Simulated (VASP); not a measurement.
**SrHfO3: Raman and infrared lines**

What would a Raman spectrum of SrHfO3 look like? The cell has space group Pm-3m. The start is a cell from a database of measured crystal structures.

Method: LDA; plane waves and PAW (Hf_sv_GW, Sr_sv, O), in the first sound run; inputs show where later runs differ, in VASP 6.6.1.

## (1) Set-up

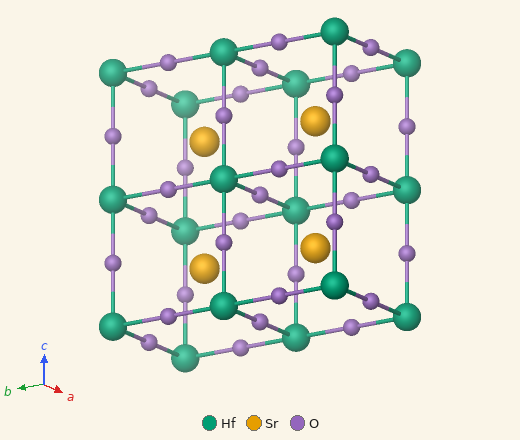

The starting structure, seen from a free direction (hafnium teal, strontium orange, oxygen purple). 1×2×2 cells are drawn. Some periodic images of atoms are drawn too.

## (2) Relaxation

Residual forces or stress would enter what follows, so a relaxation comes first. The thresholds are tight because second derivatives come next.

The input, INCAR:

```
SYSTEM = SrHfO3
PREC = Accurate
ENCUT = 520
EDIFF = 1E-08
NELM = 100
ISMEAR = 0
SIGMA = 0.01
LREAL = .FALSE.
ALGO = Normal
GGA = CA
NBANDS = 26
LASPH = .TRUE.
LWAVE = .FALSE.
LCHARG = .FALSE.
KPAR = 2
IBRION = 2
NSW = 60
ISIF = 3
EDIFFG = -0.001
```

The input, POSCAR:

```
SrHfO3
1.0
    4.1138000000      0.0000000000      0.0000000000
    0.0000000000      4.1138000000      0.0000000000
    0.0000000000      0.0000000000      4.1138000000
Hf Sr O
1 1 3
Direct
    0.0000000000      0.0000000000      0.0000000000
    0.5000000000      0.5000000000      0.5000000000
    0.5000000000      0.0000000000      0.0000000000
    0.0000000000      0.5000000000      0.0000000000
    0.0000000000      0.0000000000      0.5000000000
```

The input, KPOINTS:

```
Automatic mesh
0
Gamma
6 6 6
0 0 0
```

The projector-augmented-wave data sets are Hf_sv_GW, Sr_sv and O (PBE family, release 64).

Command:

```sh
> mpirun -np 2 vasp_std
```

What it wrote:

```text
[banner, memory and clock lines left out]
running    2 mpi-ranks, on    1 nodes
 distrk:  each k-point on    1 cores,    2 groups
 distr:  one band on    1 cores,    1 groups

 POSCAR found type information on POSCAR HfSrO
 POSCAR found :  3 types and       5 ions
|                                                                             |
|               ----> ADVICE to this user running VASP <----                  |
|                                                                             |
|     You enforced a specific xc type in the INCAR file but a different       |
|     [... a line on the potential file left out ...]
|     I HOPE YOU KNOW WHAT YOU ARE DOING!                                     |
|                                                                             |

 LDA part: xc-table for (Slater(with rela. corr.)+CA(PZ))
 , standard interpolation
 POSCAR, INCAR and KPOINTS ok, starting setup
 FFT: planning ... GRIDC
 FFT: planning ... GRID_SOFT
 FFT: planning ... GRID
 WAVECAR not read
 entering main loop
       N       E                     dE             d eps       ncg     rms          rms(c)
DAV:   1     0.287739614479E+03    0.28774E+03   -0.22694E+04  1040   0.150E+03
DAV:   2    -0.402175004039E+02   -0.32796E+03   -0.32156E+03  1466   0.344E+02
DAV:   3    -0.569249566547E+02   -0.16707E+02   -0.16662E+02  1312   0.855E+01
DAV:   4    -0.575615140075E+02   -0.63656E+00   -0.63594E+00  1728   0.997E+00
DAV:   5    -0.575675180424E+02   -0.60040E-02   -0.60037E-02  1306   0.975E-01    0.903E+01
DAV:   6    -0.503330995929E+02    0.72344E+01   -0.38265E+01  1192   0.328E+01    0.760E+01
DAV:   7    -0.500178217131E+02    0.31528E+00   -0.29084E+00  1356   0.106E+01    0.559E+01
DAV:   8    -0.502206372323E+02   -0.20282E+00   -0.97330E-01  1260   0.743E+00    0.543E+01
DAV:   9    -0.499545109059E+02    0.26613E+00   -0.72447E-01  1176   0.616E+00    0.190E+01
DAV:  10    -0.499547644063E+02   -0.25350E-03   -0.20563E-02  1544   0.817E-01    0.860E+00
DAV:  11    -0.499544534284E+02    0.31098E-03   -0.10072E-03  1356   0.194E-01    0.497E+00
DAV:  12    -0.499543456544E+02    0.10777E-03   -0.28725E-04  1592   0.106E-01    0.174E+00
DAV:  13    -0.499543235340E+02    0.22120E-04   -0.12448E-04  1652   0.607E-02    0.594E-01
DAV:  14    -0.499543246701E+02   -0.11361E-05   -0.79409E-06  1396   0.151E-02    0.296E-01
DAV:  15    -0.499543243558E+02    0.31424E-06   -0.18919E-06  1506   0.808E-03    0.518E-02
DAV:  16    -0.499543243309E+02    0.24950E-07   -0.22853E-07  1402   0.326E-03    0.594E-03
DAV:  17    -0.499543243312E+02   -0.30832E-09   -0.19322E-08  1236   0.875E-04
   1 F= -.49954324E+02 E0= -.49954324E+02  d E =-.499543E+02
 curvature:   0.00 expect dE= 0.000E+00 dE for cont linesearch  0.000E+00
 trial: gam= 0.00000 g(F)=  0.000E+00 g(S)=  0.126E+00 ort = 0.000E+00 (trialstep = 0.100E+01)
 search vector abs. value=  0.126E+00
 bond charge predicted
       N       E                     dE             d eps       ncg     rms          rms(c)
DAV:   1    -0.509446748138E+02   -0.99035E+00   -0.29200E+01  1114   0.417E+01    0.450E+01
DAV:   2    -0.500820859196E+02    0.86259E+00   -0.33834E+00  1084   0.115E+01    0.249E+01
DAV:   3    -0.499818795482E+02    0.10021E+00   -0.14077E-01  1326   0.284E+00    0.149E+01
DAV:   4    -0.499265917904E+02    0.55288E-01   -0.30447E-01  1342   0.345E+00    0.159E+00
DAV:   5    -0.499301917399E+02   -0.35999E-02   -0.17263E-02  1494   0.729E-01    0.314E+00
DAV:   6    -0.499319664824E+02   -0.17747E-02   -0.41841E-04  1452   0.142E-01    0.111E+00
DAV:   7    -0.499337765278E+02   -0.18100E-02   -0.36073E-03  1524   0.314E-01    0.967E-01
DAV:   8    -0.499337699064E+02    0.66214E-05   -0.38189E-04  1364   0.105E-01    0.111E-01
DAV:   9    -0.499337695349E+02    0.37153E-06   -0.29279E-05  1432   0.318E-02    0.197E-01
DAV:  10    -0.499337693272E+02    0.20767E-06   -0.21219E-06  1354   0.920E-03    0.108E-01
DAV:  11    -0.499337693145E+02    0.12703E-07   -0.19637E-07  1656   0.260E-03    0.479E-02
DAV:  12    -0.499337693174E+02   -0.29117E-08   -0.17897E-08  1086   0.759E-04
   2 F= -.49933769E+02 E0= -.49933769E+02  d E =0.205550E-01
[...]
3 F= -.49982484E+02 E0= -.49982484E+02  d E =-.281599E-01
[...]
4 F= -.49982482E+02 E0= -.49982482E+02  d E =-.281575E-01
[...]
5 F= -.49982482E+02 E0= -.49982482E+02  d E =0.294895E-06
 trial-energy change:    0.000000  1 .order    0.000001   -0.000016    0.000018
 step:   0.4410(harm=  0.4287)  dis= 0.00000  next Energy=   -49.982486 (dE=-0.413E-05)
 bond charge predicted
       N       E                     dE             d eps       ncg     rms          rms(c)
DAV:   1    -0.499825149331E+02   -0.33375E-04   -0.83206E-04  1112   0.220E-01    0.203E-01
DAV:   2    -0.499824904077E+02    0.24525E-04   -0.10131E-04  1126   0.626E-02    0.146E-01
DAV:   3    -0.499824876563E+02    0.27514E-05   -0.37449E-06  1356   0.147E-02    0.810E-02
DAV:   4    -0.499824857551E+02    0.19011E-05   -0.90530E-06  1370   0.190E-02    0.939E-03
DAV:   5    -0.499824858821E+02   -0.12698E-06   -0.58592E-07  1524   0.420E-03    0.195E-02
DAV:   6    -0.499824859553E+02   -0.73141E-07   -0.22756E-08  1330   0.989E-04    0.699E-03
DAV:   7    -0.499824859855E+02   -0.30272E-07   -0.13364E-07  1694   0.188E-03    0.308E-03
DAV:   8    -0.499824859860E+02   -0.50750E-09   -0.39576E-09   732   0.416E-04
   6 F= -.49982486E+02 E0= -.49982486E+02  d E =-.413081E-05
 curvature:  -0.21 expect dE=-0.865E-08 dE for cont linesearch -0.865E-08
 trial: gam= 0.00000 g(F)=  0.157E-64 g(S)=  0.404E-07 ort =-0.866E-06 (trialstep = 0.799E+00)
 search vector abs. value=  0.405E-07
 reached required accuracy - stopping structural energy minimisation
```

It took 39 s on 2 MPI ranks of AMD EPYC 9R45, shared host; peak memory 0.32 GiB.

The logs omit lines about the potential files and the build; timing stands in the text.

Parts of OUTCAR (step 2):

```text
ion  position               nearest neighbor table
   1  0.000  0.000  0.000-   3 2.06   4 2.06   5 2.06   5 2.06   4 2.06   3 2.06   2 3.56   2 3.56
                             2 3.56   2 3.56   2 3.56   2 3.56   2 3.56   2 3.56
   2  0.500  0.500  0.500-   3 2.91   4 2.91   5 2.91   3 2.91   4 2.91   3 2.91   5 2.91   3 2.91
                             4 2.91   5 2.91   4 2.91   5 2.91   1 3.56   1 3.56   1 3.56   1 3.56
   3  0.500  0.000  0.000-   1 2.06   1 2.06   2 2.91   2 2.91   2 2.91   2 2.91
   4  0.000  0.500  0.000-   1 2.06   1 2.06   2 2.91   2 2.91   2 2.91   2 2.91
   5  0.000  0.000  0.500-   1 2.06   1 2.06   2 2.91   2 2.91   2 2.91   2 2.91

  LATTYP: Found a simple cubic cell.
 ALAT       =     4.1138000000

 Subroutine GETGRP returns: Found 48 space group operations
 (whereof 48 operations were pure point group operations)

The static configuration has the point symmetry O_h .

 Found     20 irreducible k-points:

   k-points           NKPTS =     20   k-points in BZ     NKDIM =     20   number of bands    NBANDS=     26

   dimension x,y,z NGX =    32 NGY =   32 NGZ =   32
   dimension x,y,z NGXF=    64 NGYF=   64 NGZF=   64

   ENCUT  =  520.0 eV  38.22 Ry    6.18 a.u.   7.65  7.65  7.65*2*pi/ulx,y,z

   NELECT =      40.0000    total number of electrons

 k-points in reciprocal lattice and weights: Automatic mesh
   0.00000000  0.00000000  0.00000000       0.005
   0.16666667  0.00000000  0.00000000       0.028
   0.33333333  0.00000000  0.00000000       0.028
   0.50000000  0.00000000  0.00000000       0.014
   0.16666667  0.16666667  0.00000000       0.056
   0.33333333  0.16666667  0.00000000       0.111
   0.50000000  0.16666667  0.00000000       0.056
   0.33333333  0.33333333  0.00000000       0.056
   0.50000000  0.33333333  0.00000000       0.056
[...]
0.50000000  0.50000000  0.33333333       0.028
   0.50000000  0.50000000  0.50000000       0.005

 average (electrostatic) potential at core
       1 -85.0915       2 -35.1584       3 -69.3039       4 -69.3039       5 -69.3039

 E-fermi :   3.6685

 k-point     1 :       0.0000    0.0000    0.0000
  band No.  band energies     occupation
    ...
     16       2.4706      2.00000
     17       2.4706      2.00000
     18       3.3105      2.00000
     19       3.3105      2.00000
     20       3.3105      2.00000
     21       7.1571      0.00000
     22       7.1571      0.00000
     23       7.1571      0.00000
     24       8.1738      0.00000
     25       8.4025      0.00000
    ...

 k-point     2 :       0.1667    0.0000    0.0000
  band No.  band energies     occupation
    ...
     16       2.1843      2.00000
     17       2.2647      2.00000
     18       2.4577      2.00000
     19       3.2290      2.00000
     20       3.2290      2.00000
     21       7.2823      0.00000
     22       7.8470      0.00000
     23       7.8470      0.00000
     24       8.7103      0.00000
     25       8.8297      0.00000
    ...

 k-point     3 :       0.3333    0.0000    0.0000
  band No.  band energies     occupation
    ...
     16       1.6854      2.00000
     17       1.6854      2.00000
     18       1.9056      2.00000
     19       3.1419      2.00000
     20       3.1419      2.00000
     21       7.5805      0.00000
     22       9.2678      0.00000
     23       9.2678      0.00000
     24       9.5363      0.00000
     25       9.6837      0.00000
    ...

  Total       -0.0011812     -0.0011812     -0.0011812     -0.0000000      0.0000000     -0.0000000
  in kB       -0.0279196     -0.0279196     -0.0279196     -0.0000000      0.0000000     -0.0000000
  external PRESSURE =      -0.0279196 kB  Pullay stress =       0.0000000 kB

  energy-cutoff  :      520.00
  volume of cell :       67.78
      direct lattice vectors                 reciprocal lattice vectors
     4.077331759  0.000000000 -0.000000000     0.245258434  0.000000000  0.000000000
    -0.000000000  4.077331759  0.000000000    -0.000000000  0.245258434  0.000000000
    -0.000000000 -0.000000000  4.077331759     0.000000000 -0.000000000  0.245258434

 POSITION                                       TOTAL-FORCE (eV/Angst)
 -----------------------------------------------------------------------------------
      0.00000      0.00000      0.00000         0.000000      0.000000      0.000000
      2.03867      2.03867      2.03867        -0.000000     -0.000000      0.000000
      2.03867      0.00000     -0.00000         0.000000      0.000000      0.000000
     -0.00000      2.03867      0.00000         0.000000      0.000000      0.000000
     -0.00000     -0.00000      2.03867         0.000000     -0.000000      0.000000
 -----------------------------------------------------------------------------------
    total drift:                                0.000000      0.000000     -0.000000

  FREE ENERGIE OF THE ION-ELECTRON SYSTEM (eV)
  ---------------------------------------------------
  free  energy   TOTEN  =       -49.9824859860 eV

  energy  without entropy=      -49.9824859860  energy(sigma->0) =      -49.98248599

 reached required accuracy - stopping structural energy minimisation

[... 3 further parts left out ...]
```

CONTCAR:

```
SrHfO3
   1.00000000000000
     4.0773317586172118    0.0000000000000000   -0.0000000000000000
    -0.0000000000000000    4.0773317586172118    0.0000000000000000
    -0.0000000000000000   -0.0000000000000000    4.0773317586172118
  Hf              Sr              O
     1     1     3
Direct
     0.0000000000000000    0.0000000000000000    0.0000000000000000
     0.5000000000000000    0.5000000000000000    0.5000000000000000
     0.5000000000000000    0.0000000000000000    0.0000000000000000
     0.0000000000000000    0.5000000000000000    0.0000000000000000
     0.0000000000000000    0.0000000000000000    0.5000000000000000
```

The PAW data sets were made with PBE, though LDA sets exist; this is a small mismatch. The run keeps the 48 symmetry operations of its start, so it cannot find a distortion of lower symmetry.

The steps of the relaxation:

| step | energy less that of the first step (eV) | largest force (eV/Å) | pressure (GPa) | volume (Å³) |
| --- | --- | --- | --- | --- |
| 1 | 0.0000 | 0.0000 | -4.80 | 69.62 |
| 2 | 0.0206 | 0.0000 | 7.03 | 65.50 |
| 3 | -0.0282 | 0.0000 | -0.04 | 67.80 |
| 4 | -0.0282 | 0.0000 | 0.06 | 67.76 |
| 5 | -0.0282 | 0.0000 | -0.06 | 67.81 |
| 6 | -0.0282 | 0.0000 | 0.00 | 67.78 |

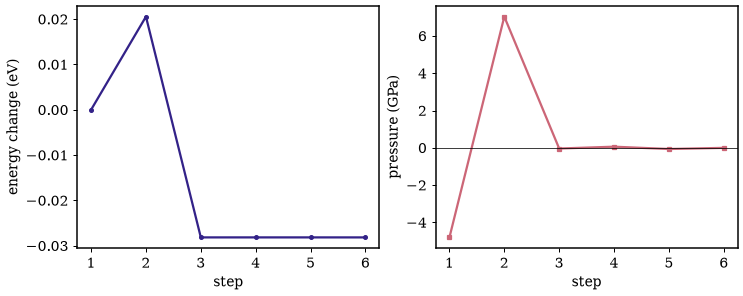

Energy and pressure along the relaxation.

| conventional cell, symmetrised | before | after | change |
| --- | --- | --- | --- |
| a (Å) | 4.114 | 4.077 | -0.9 % |
| b (Å) | 4.114 | 4.077 | -0.9 % |
| c (Å) | 4.114 | 4.077 | -0.9 % |
| volume (Å³/atom) | 13.92 | 13.56 | -2.6 % |

Final coordinates:

```cif
data_structure
_symmetry_space_group_name_H-M 'P 1'
_symmetry_Int_Tables_number 1
_cell_length_a 4.0773
_cell_length_b 4.0773
_cell_length_c 4.0773
_cell_angle_alpha 90.000
_cell_angle_beta 90.000
_cell_angle_gamma 90.000
_cell_volume 67.78
loop_
_atom_site_label
_atom_site_type_symbol
_atom_site_fract_x
_atom_site_fract_y
_atom_site_fract_z
_atom_site_occupancy
Hf1 Hf 0.00000 0.00000 0.00000 1
Sr2 Sr 0.50000 0.50000 0.50000 1
O3 O 0.50000 0.00000 0.00000 1
O4 O 0.00000 0.50000 0.00000 1
O5 O 0.00000 0.00000 0.50000 1
```

This step gave:

```yaml
free_energy_toten: -49.98 eV
fermi_energy: 3.668 eV
pressure: -0.002792 GPa
```

The forces stay under 1e-4 eV/Å, and the volume now lies -2.6 % from that of the session's start.

## (3) Relaxation

The volume changed, so the plane-wave basis no longer fits the cell; a second relaxation starts from a basis rebuilt for the new cell, with the mesh that the input shows.

INCAR is that of step 2.

POSCAR, as its differences from that of step 2:

```diff
@@ -2,5 +2,5 @@
 1.0
-    4.1138000000      0.0000000000      0.0000000000
-    0.0000000000      4.1138000000      0.0000000000
-    0.0000000000      0.0000000000      4.1138000000
+    4.0773317586      0.0000000000      0.0000000000
+    0.0000000000      4.0773317586      0.0000000000
+    0.0000000000      0.0000000000      4.0773317586
 Hf Sr O
```

KPOINTS is that of step 2.

Command:

```sh
> mpirun -np 2 vasp_std
```

What it wrote:

```text
[banner, memory and clock lines left out]
running    2 mpi-ranks, on    1 nodes
[...]
[... a notice as in an earlier step ...]

 LDA part: xc-table for (Slater(with rela. corr.)+CA(PZ))
 , standard interpolation
 POSCAR, INCAR and KPOINTS ok, starting setup
[...]
entering main loop
       N       E                     dE             d eps       ncg     rms          rms(c)
DAV:   1     0.278415418667E+03    0.27842E+03   -0.22795E+04  1040   0.151E+03
DAV:   2    -0.402212048339E+02   -0.31864E+03   -0.30992E+03  1386   0.345E+02
DAV:   3    -0.568554685855E+02   -0.16634E+02   -0.16582E+02  1364   0.850E+01
DAV:   4    -0.575135116802E+02   -0.65804E+00   -0.65736E+00  1714   0.965E+00
[...]
DAV:  15    -0.499792197457E+02    0.51458E-06   -0.29886E-06  1444   0.984E-03    0.338E-02
DAV:  16    -0.499792197347E+02    0.10976E-07   -0.21719E-07  1400   0.304E-03    0.105E-02
DAV:  17    -0.499792197355E+02   -0.81445E-09   -0.11204E-08   996   0.713E-04
   1 F= -.49979220E+02 E0= -.49979220E+02  d E =-.499792E+02
[...]
DAV:   8    -0.499792180612E+02   -0.88085E-09   -0.91639E-09   948   0.613E-04
   2 F= -.49979218E+02 E0= -.49979218E+02  d E =0.167433E-05
 trial-energy change:    0.000002  1 .order    0.000001   -0.000008    0.000011
 step:   0.4039(harm=  0.4315)  dis= 0.00000  next Energy=   -49.979221 (dE=-0.164E-05)
[...]
N       E                     dE             d eps       ncg     rms          rms(c)
DAV:   1    -0.499792441449E+02   -0.26085E-04   -0.65418E-04  1128   0.195E-01    0.181E-01
DAV:   2    -0.499792248705E+02    0.19274E-04   -0.79325E-05  1150   0.555E-02    0.129E-01
DAV:   3    -0.499792227039E+02    0.21666E-05   -0.29350E-06  1364   0.130E-02    0.716E-02
DAV:   4    -0.499792212102E+02    0.14937E-05   -0.70927E-06  1376   0.168E-02    0.829E-03
DAV:   5    -0.499792213108E+02   -0.10054E-06   -0.45938E-07  1538   0.372E-03    0.173E-02
DAV:   6    -0.499792213682E+02   -0.57488E-07   -0.17745E-08  1298   0.869E-04    0.619E-03
DAV:   7    -0.499792213919E+02   -0.23614E-07   -0.10605E-07  1662   0.166E-03    0.290E-03
DAV:   8    -0.499792213922E+02   -0.38926E-09   -0.30249E-09   746   0.365E-04
   3 F= -.49979221E+02 E0= -.49979221E+02  d E =-.165673E-05
[...]
reached required accuracy - stopping structural energy minimisation
```

Wall time 20 s (2 MPI ranks); peak memory 0.31 GiB; 39 s of CPU time.

From OUTCAR (step 3):

```text
  Total       -0.0011045     -0.0011045     -0.0011045     -0.0000000      0.0000000      0.0000000
  in kB       -0.0261121     -0.0261121     -0.0261121     -0.0000000      0.0000000      0.0000000
  external PRESSURE =      -0.0261121 kB  Pullay stress =       0.0000000 kB

 POSITION                                       TOTAL-FORCE (eV/Angst)
 -----------------------------------------------------------------------------------
      0.00000      0.00000      0.00000        -0.000000     -0.000000      0.000000
      2.03853      2.03853      2.03853         0.000000      0.000000      0.000000
      2.03853      0.00000     -0.00000        -0.000000     -0.000000      0.000000
     -0.00000      2.03853      0.00000        -0.000000     -0.000000      0.000000
      0.00000      0.00000      2.03853         0.000000      0.000000      0.000000
 -----------------------------------------------------------------------------------
    total drift:                                0.000000     -0.000000      0.000000

  FREE ENERGIE OF THE ION-ELECTRON SYSTEM (eV)
  ---------------------------------------------------
  free  energy   TOTEN  =       -49.9792213922 eV

  energy  without entropy=      -49.9792213922  energy(sigma->0) =      -49.97922139

[... 2 parts as in an earlier step ...]

[... 2 further parts left out ...]
[key lines of the parts left out:]
E-fermi :   3.6951
```

Little changed from the start: no atom moved by 0.005 Å and no cell edge by 0.1 %.

Numbers from this step:

| Quantity | Value |
| --- | --- |
| Fermi energy | 3.695 eV |
| pressure | -0.002611 GPa |

The forces stay under 1e-4 eV/Å, and the volume now lies -2.7 % from that of the session's start.

[end of part 1 of 5]

[Lines on the potential files, build, host, timing and source positions are cut from VASP's logs without a mark.]

[Logs are printed without paths, hosts, clocks, repeated set-up lines and the standing remarks that a program may print on its own settings, such as how far it seeks lower states.]

[Hosts, paths, dates, database ids (printed as entryN), source tags and the programs' standing remarks are cut or masked in the printed files.]
